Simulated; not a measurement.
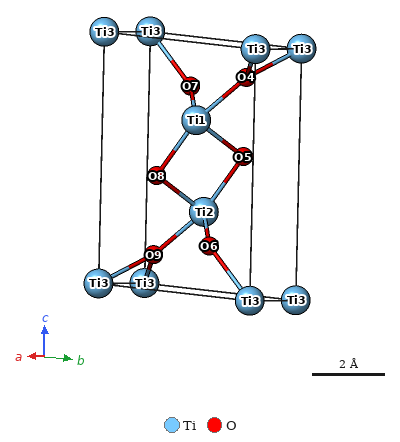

Fig. 1: The structure (ball-and-stick view of the cell of the calculation, seen at an oblique angle; atoms are numbered from 1 in the order of the input). An atom can appear more than once, as a periodic image. Near neighbours in the periodic cell (some may lie outside the picture): Ti has 6 O at 1.95 to 1.97 Å; O has 3 Ti at 1.95 to 1.97 Å.

Run report: TiO₂, band-structure calculation

- system: TiO₂ (9 atoms in the cell)
- method: DFT, r2SCAN, plane waves, PAW, no spin polarisation

The structure derives from a Materials Project entry. The geometry comes from this level: r2SCAN. Figures and captions count atoms from 1; the log counts them from 0 in places.

**What the program printed**
```
scf.n_extra_bands = 6 over 36 filled bands (N_el = 72.0): the run solves 42 bands
Engine: dft, aarch64-unknown-linux-gnu
Pseudopotentials: kind: paw
Pseudopotential: Ti, paw, valence charge 12, recommended cutoff 500 eV (meta_gga), Ti.paw
Pseudopotential: O, paw, valence charge 6, recommended cutoff 500 eV (meta_gga), O.paw
Functional definition: r2SCAN
  parameter k0 = 0.174
  parameter k1 = 0.065
  parameter a1 = 4.9479
  exchange = r2scan_x(k0 = k0, k1 = k1, a1 = a1)
  correlation = r2scan_c
Crystal: 9 atoms, lattice volume = 98.629 Å³
Basis set: ecut = 500 eV, 2521 PW (Γ), exchange–correlation on 96×144×216 points (64 copies of the dense FFT grid, shifted against one another)
Bands: 42, of which v1, the nominal top of the filled ones, is band 36 counted from 1 (35 counted from 0)
Symmetry: 1 space group operations
Space group: P1 (ITA 1), of the structure as read, at distance tolerance 4.6e-5 Å
k-points: 196 of 384 (time reversal used)
Non-local potential: Ti, projectors of the file, l = 0: 3, l = 1: 2, l = 2: 3, l = 3: 1
Non-local potential: O, projectors of the file, l = 0: 2, l = 1: 2, l = 2: 1
PAW form: soft (Blöchl's): semilocal exchange-correlation on the pseudo side does not see the compensation charge
PAW frozen core: Ti, regenerated for the run's functional (the file was generated under x = pbe(κ = 0.804, μ = 0.2195149727645171), c = pbe(β = 0.06672455060314922))
PAW frozen core: O, regenerated for the run's functional (the file was generated under x = pbe(κ = 0.804, μ = 0.2195149727645171), c = pbe(β = 0.06672455060314922))
PAW one-centre angular grid: Ti, 590 points (default); XC on 160 Gauss nodes
PAW one-centre angular grid: O, 302 points (default); XC on 160 Gauss nodes
Initial density: superposition of atomic densities (neutral atoms: chi_scale 0, normalization atom), corrected by the library's trained network
Initial wavefunctions: pseudopotential atomic-orbital guess
Functional: x = r2scan, c = r2scan; τ floored in thin density (d = 2e-4 eV/Å³)
SCF iter   1: F=—  HF=-10938.515347 eV  |F-HF|=—  |Δ(HF+E_count)|=         —  Δρ=2.66e-2  dr2=8.30e-1  dr2_τ=5.81e-1  ethr=1.77e-3  ⟨swp⟩=3.9  Hψ=28793  notcnv=0  defer=677
preconditioner: auto → Resta (q_TF=auto, 2.589 Å⁻¹)  ε∞=7.3  [insulator: Δε(μ)=3.153 eV  Ē_g=10.306 eV  n_scr=30 (ndim 8)  ℏωp=25.9 eV  f_vac=0.074  ε∞_Penn≈7.3]
SCF iter   2: F=—  HF=-10938.568761 eV  |F-HF|=—  |Δ(HF+E_count)|=   5.34e-2  Δρ=1.24e-2  dr2=7.47e-2  dr2_τ=4.37e-2  ethr=1.15e-3  ⟨swp⟩=3.0  Hψ=17755  notcnv=0  defer=322
SCF iter   3: F=—  HF=-10938.559923 eV  |F-HF|=—  |Δ(HF+E_count)|=   8.84e-3  Δρ=4.14e-3  dr2=1.08e-2  dr2_τ=8.83e-4  ethr=1.04e-4  ⟨swp⟩=2.0  Hψ=13151  notcnv=0  defer=684
SCF iter   4: F=—  HF=-10938.559644 eV  |F-HF|=—  |Δ(HF+E_count)|=   2.79e-4  Δρ=1.27e-3  dr2=1.02e-3  dr2_τ=1.95e-4  ethr=1.49e-5  ⟨swp⟩=2.1  Hψ=11883  notcnv=0  defer=784
SCF iter   5: F=—  HF=-10938.559706 eV  |F-HF|=—  |Δ(HF+E_count)|=   6.16e-5  Δρ=4.59e-4  dr2=2.17e-4  dr2_τ=2.92e-5  ethr=1.42e-6  ⟨swp⟩=2.0  Hψ=12783  notcnv=0  defer=784
SCF iter   6: F=—  HF=-10938.559688 eV  |F-HF|=—  |Δ(HF+E_count)|=   1.81e-5  Δρ=1.56e-4  dr2=3.91e-5  dr2_τ=2.10e-6  ethr=3.01e-7  ⟨swp⟩=2.0  Hψ=11774  notcnv=0  defer=592
SCF iter   7: F=—  HF=-10938.559689 eV  |F-HF|=—  |Δ(HF+E_count)|=   1.01e-6  Δρ=6.42e-5  dr2=4.90e-6  dr2_τ=3.94e-7  ethr=5.43e-8  ⟨swp⟩=2.0  Hψ=12202  notcnv=0  defer=291
SCF iter   8: F=—  HF=-10938.559689 eV  |F-HF|=—  |Δ(HF+E_count)|=   2.90e-7  Δρ=3.98e-5  dr2=1.70e-6  dr2_τ=1.63e-7  ethr=6.81e-9  ⟨swp⟩=2.0  Hψ=12404  notcnv=0  defer=291
SCF iter   9: F=-10938.559689 eV  HF=-10938.559689 eV  |F-HF|=4.29e-10  |Δ(HF+E_count)|=   1.76e-8  Δρ=7.05e-6  dr2=6.19e-8  dr2_τ=7.40e-9  ethr=1.39e-10  ⟨swp⟩=13.9  Hψ=65190  notcnv=0
SCF 1 converged in 9 iterations: F = -10938.559689 eV  dr2 = 6.19e-8
  greatest PAW one-centre occupation: 1.000 electrons in one spin orbital (limit 2), on the Ti atom at site 1 (counted from 0), in its partial waves of l = 1
NSCF: frozen V_eff on 11 k-points
SCF converged after 9 iterations
Free energy (F): -10938.559689 eV
Harris-Foulkes:  -10938.559689 eV  (|F-HF|=4.29e-10)
Internal energy: -10938.559689 eV  (E = F + TS)
E sigma→0 (E₀):  -10938.559689 eV
Fermi energy:    7.633553 eV
--- Per-component energies (eV) ---
  E_band       = -723.895897
  E_kinetic    = 1876.852963
  E_local      = -5205.373765  (includes V_loc(G=0)·N_el)
  E_nonlocal   = 287.996114
  E_hartree    = 2017.537004
  E_xc         = -724.325020
  E_vxc        = -1040.214947  (∫ρ·V_xc dr)
  E_paw        = -4121.038635  (= ΣΔE_a)
  E_vpaw       = -746.970698  (= ΣTr[D̂ρ^β])
  E_aug_tail   = 0.006748  (compensation charges beyond the density's cutoff)
  E_vtau       = 68.733340  (kinetic-family band-sum trace: ∫τ·v_τ [+ j·A + Jᵃ·Aᵃ] dr)
  E_ewald      = -5069.263082
  E_core_change = -0.952017  (= ΣΔE_core)
  E_smearing   = -0.000000  (= −TS)
  E_closure    = -0.000000  (closes the sum)
  Σ components = -10938.559689   (vs F -10938.559689, Δ=0.00e0)
--- Forces (eV/Å), atoms counted from 1 ---
  atom   1  Ti     0.00001665     0.00061481     0.00133791
  atom   2  Ti     0.00010849    -0.00059106    -0.00136910
  atom   3  Ti    -0.00049875    -0.00002386     0.00001615
  atom   4  O      0.00008664     0.00149429     0.00251178
  atom   5  O     -0.00004854    -0.00008490     0.00151175
  atom   6  O     -0.00003052     0.00169313    -0.00225186
  atom   7  O     -0.00003489    -0.00170411     0.00223275
  atom   8  O      0.00025762     0.00007579    -0.00149827
  atom   9  O      0.00011806    -0.00148813    -0.00249276
  max |Σ_I F_I| component: 2.52e-5 eV/Å
--- Stress (GPa, compression-positive) ---
        0.016053      -0.000935      -0.000390
       -0.000935       0.010913       0.012137
       -0.000390       0.012132       0.012726
  P = ⅓ Tr σ = 0.0132 GPa (0.132 kbar)
--- Band table (eV; the first three rows and the last of 196) ---
  k-point 0: bands = ["-51.3009", "-51.1520", "-51.1165", "-26.5265", "-26.5238", "-26.4539", "-26.3256", "-26.3181", "-26.2744", "-26.1967", "-26.1757", "-26.1200", "-11.2959", "-10.3327", "-10.2513", "-9.7277", "-9.7066", "-9.3760", "2.5578", "2.7572", "3.1227", "3.2556", "3.7919", "3.9438", "4.2938", "4.3345", "4.4095", "4.9879", "5.5232", "5.9436", "5.9874", "6.6740", "7.1567", "7.2481", "7.3582", "7.5773", "10.2756", "10.6869", "10.8413", "10.9597", "11.1467", "11.1949"]
  k-point 1: bands = ["-51.3009", "-51.1520", "-51.1164", "-26.5387", "-26.5139", "-26.4485", "-26.3256", "-26.3231", "-26.2705", "-26.1987", "-26.1756", "-26.1201", "-11.2719", "-10.4234", "-10.2233", "-9.7311", "-9.6540", "-9.3850", "2.5128", "2.7572", "3.0238", "3.3969", "3.7941", "3.9414", "4.1811", "4.2879", "4.5571", "5.0586", "5.5475", "5.9129", "6.0570", "6.7083", "7.1114", "7.1453", "7.2720", "7.6190", "10.3026", "10.7317", "10.8356", "10.9013", "11.1198", "11.1748"]
  k-point 2: bands = ["-51.3008", "-51.1521", "-51.1164", "-26.5512", "-26.5062", "-26.4358", "-26.3333", "-26.3257", "-26.2632", "-26.2037", "-26.1752", "-26.1203", "-11.2012", "-10.5862", "-10.2125", "-9.7036", "-9.5719", "-9.4094", "2.3868", "2.7677", "3.0161", "3.5019", "3.7996", "3.9355", "3.9688", "4.2737", "4.8220", "5.2149", "5.6119", "5.8935", "6.1845", "6.6746", "6.9885", "6.9900", "7.1304", "7.6336", "10.3623", "10.7797", "10.8327", "10.8502", "11.0660", "11.1270"]
  k-point 195: bands = ["-51.2612", "-51.0944", "-51.0944", "-26.7790", "-26.6483", "-26.6398", "-26.3965", "-26.3916", "-26.2708", "-26.2639", "-26.2239", "-26.2219", "-10.3198", "-10.1198", "-10.1170", "-9.7283", "-9.6699", "-9.5109", "2.7241", "2.9288", "3.0438", "3.5855", "3.8838", "3.9629", "3.9915", "4.1918", "4.8779", "5.2350", "5.3981", "5.6341", "5.7423", "6.1873", "6.3213", "6.8608", "6.9396", "7.0417", "10.4374", "10.5943", "11.0206", "11.4206", "11.4893", "11.5424"]
```

**File v_z.tsv**
```
# z_ang	v_es[eV]	v_tot[eV]
# format = dft-planar-average/11
# xc	r2scan
# density_cutoff_ev	2000
# datasets	Ti=:simpson_from_first_knot:soft:shift=0	O=:simpson_from_first_knot:soft:shift=0
# lattice	2.963274447	-0.000055566	0.000122997
# lattice	0.000118419	4.701281149	-0.019992174
# lattice	1.481364883	0.212212797	7.078861183
# sites	9
# site	22	2.974952612	2.571326514	4.833694786
# site	22	1.493350547	2.345948553	2.235248849
# site	22	0.012497723	0.001918770	0.004972669
# site	8	2.974948163	4.004045279	6.172385379
# site	8	1.493337621	3.413088907	3.891491180
# site	8	2.975068762	3.314529673	1.381757382
# site	8	1.493231970	1.602746870	5.687185015
# site	8	2.974943319	1.504185908	3.177449020
# site	8	1.493428649	0.913228447	0.896550425
0.000000	4.216888e0	-6.197690e0
0.133987	4.340467e0	-6.141954e0
0.267975	4.360594e0	-6.394457e0
0.401962	4.173642e0	-7.010859e0
0.535949	4.155955e0	-7.423340e0
0.669936	4.348278e0	-7.511696e0
0.803924	4.301182e0	-7.824086e0
0.937911	4.015054e0	-8.520622e0
1.071898	3.782079e0	-9.133509e0
1.205885	3.678418e0	-9.333977e0
1.339873	3.713355e0	-9.050325e0
1.473860	3.850066e0	-8.548057e0
1.607847	4.015400e0	-8.148141e0
1.741835	3.923951e0	-8.004072e0
1.875822	3.891731e0	-7.657731e0
2.009809	4.162357e0	-6.852740e0
2.143796	4.440474e0	-6.100162e0
2.277784	4.470846e0	-5.812096e0
2.411771	4.656726e0	-5.543001e0
2.545758	4.968159e0	-5.297386e0
2.679745	5.035232e0	-5.389647e0
2.813733	5.163611e0	-5.335183e0
2.947720	5.579036e0	-4.916804e0
3.081707	6.181628e0	-4.380038e0
3.215695	6.903226e0	-3.915828e0
3.349682	7.274458e0	-3.935161e0
3.483669	7.230836e0	-4.301535e0
3.617656	7.212797e0	-4.467864e0
3.751644	7.226405e0	-4.325067e0
3.885631	7.279282e0	-3.958791e0
4.019618	6.951077e0	-3.895838e0
4.153606	6.235117e0	-4.338164e0
4.287593	5.618850e0	-4.877949e0
4.421580	5.185981e0	-5.313363e0
4.555567	5.036782e0	-5.398562e0
4.689555	4.981875e0	-5.294376e0
4.823542	4.682900e0	-5.516509e0
4.957529	4.473370e0	-5.797904e0
5.091516	4.449913e0	-6.063409e0
5.225504	4.189209e0	-6.784171e0
5.359491	3.902688e0	-7.610343e0
5.493478	3.912770e0	-7.992627e0
5.627466	4.017772e0	-8.130536e0
5.761453	3.865813e0	-8.509727e0
5.895440	3.718997e0	-9.016054e0
6.029427	3.677562e0	-9.327475e0
6.163415	3.768319e0	-9.166448e0
6.297402	3.994184e0	-8.575650e0
6.431389	4.282631e0	-7.868414e0
6.565376	4.358534e0	-7.519498e0
6.699364	4.167004e0	-7.437638e0
6.833351	4.162376e0	-7.055326e0
6.967338	4.349308e0	-6.435188e0
7.101326	4.352448e0	-6.142539e0
```

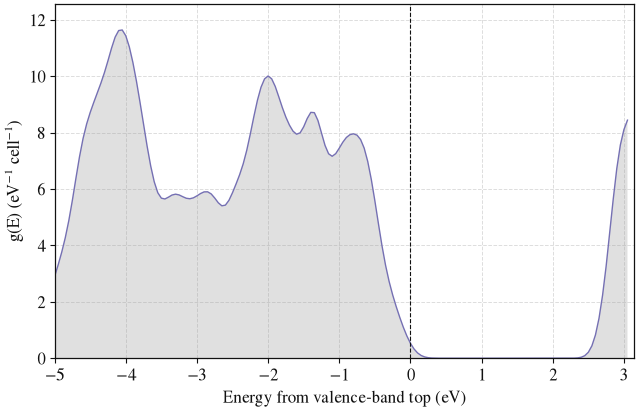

Fig. 2: Density of states (the curve is built from the levels of the k mesh with Gaussians 0.3 eV wide, which also blur the band edges), with energies from the valence-band top. There is a gap of 2.64 eV on the k-point mesh. Small ripples come from the finite k-point mesh.

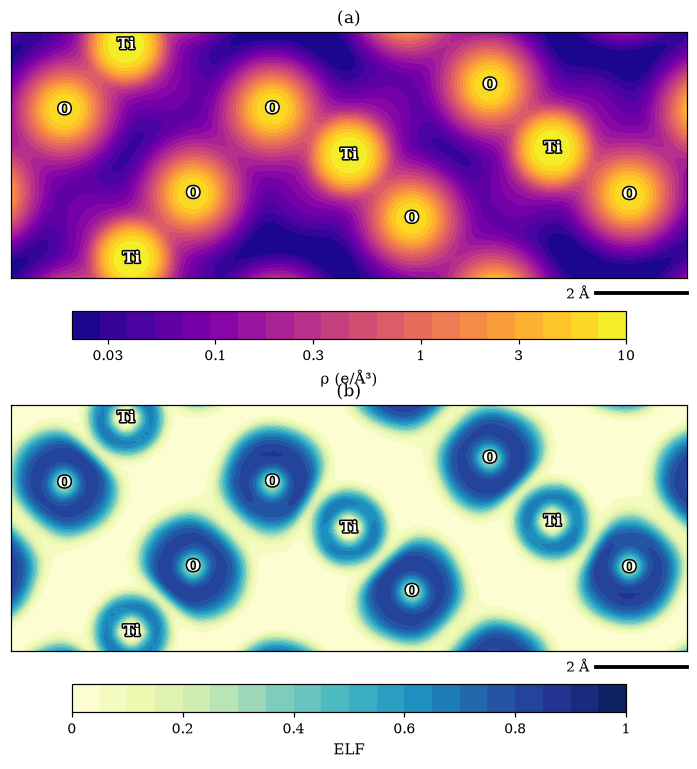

Fig. 3: (a) valence electron density; (b) ELF on the (010) plane of the conventional cell. Ti–O (1.96 Å): ρ is about 0.69 e/Å³ halfway; the ELF is about 0.20 at the midpoint. Away from the nuclei the density in this plane falls to 0.02 e/Å³ at its lowest. The strong features right at Ti lie inside the PAW spheres (semicore, d or f shells) and say nothing about bonding. Core electrons are frozen (PAW), so the fields are smoothed inside the atomic spheres.

The run was set up as follows.

**Input**
```yaml
crystal:
  lattice:
    - [2.963274447, -5.55662e-05, 0.0001229966]
    - [0.0001184193, 4.7012811491, -0.0199921743]
    - [1.4813648833, 0.2122127972, 7.0788611833]
  atoms:
    - { symbol: Ti, position: [0.6618427068, 0.5160614772, 0.6842810513] }
    - { symbol: Ti, position: [0.3453992215, 0.4846911542, 0.317126772] }
    - { symbol: Ti, position: [0.0038658562, 0.0003764296, 0.0007034633] }
    - { symbol: O, position: [0.566872266, 0.8122368832, 0.874230173] }
    - { symbol: O, position: [0.2281160909, 0.7010900918, 0.551710132] }
    - { symbol: O, position: [0.9053978736, 0.6961385949, 0.1971451776] }
    - { symbol: O, position: [0.1018433225, 0.3046143582, 0.8042624717] }
    - { symbol: O, position: [0.7791185816, 0.2996625077, 0.4496972061] }
    - { symbol: O, position: [0.4403950709, 0.1885155132, 0.1271765429] }
kpoints:
  mp_grid: { grid: [8, 6, 8] }
  band_path:
    path:
      - [0.0, 0.0, 0.0]
      - [-0.5218993707, -5.1312e-06, -0.2609496853]
      - [-0.4781011463, -4.7005e-06, -0.7390505731]
      - [-5.17e-07, 0.0, -0.5000002585]
      - [-5.17e-07, -0.5, -0.5000002585]
      - [-0.4797979756, -0.5000047172, -0.7398989878]
      - [-0.5202025414, -0.5000051145, -0.2601012707]
      - [0.0, -0.5, 0.0]
      - [-0.5000002585, -0.5000049158, -0.5000001292]
      - [0.0, 0.046875, 0.239583]
      - [0.0, 0.0, 0.125]
    npoints: 1
hamiltonian:
  xc: r2scan
scf:
  occupations: { method: fixed }
  n_extra_bands: 6
output:
  forces: true
  stress: true
  eigenvalues: true
  write_density: true
  write_potential: true
  elf: true
  volumetric_format: npy
```

Run as:
```bash
dft run input.yaml --threads 8 --pin off --max-ram 11059MiB --backend cpu --events-out ev --progress --plain --runs-dir out
```

**Summary**

```csv
quantity,value
outcome,converged
space group (tolerance 0.01 Å),C2/m (12)
electrons treated,72
free energy,−10938.5597 eV
Fermi energy,7.634 eV
gap on the k-point mesh,2.64 eV
pressure,0.01 GPa
largest force (length of the vector),0.003 eV/Å
hardware,"8 threads of Arm Neoverse V2, 24 GiB of memory available, shared host"
wall time,34 s (CPU time 4.5 min)
peak memory,1.1 GiB
```
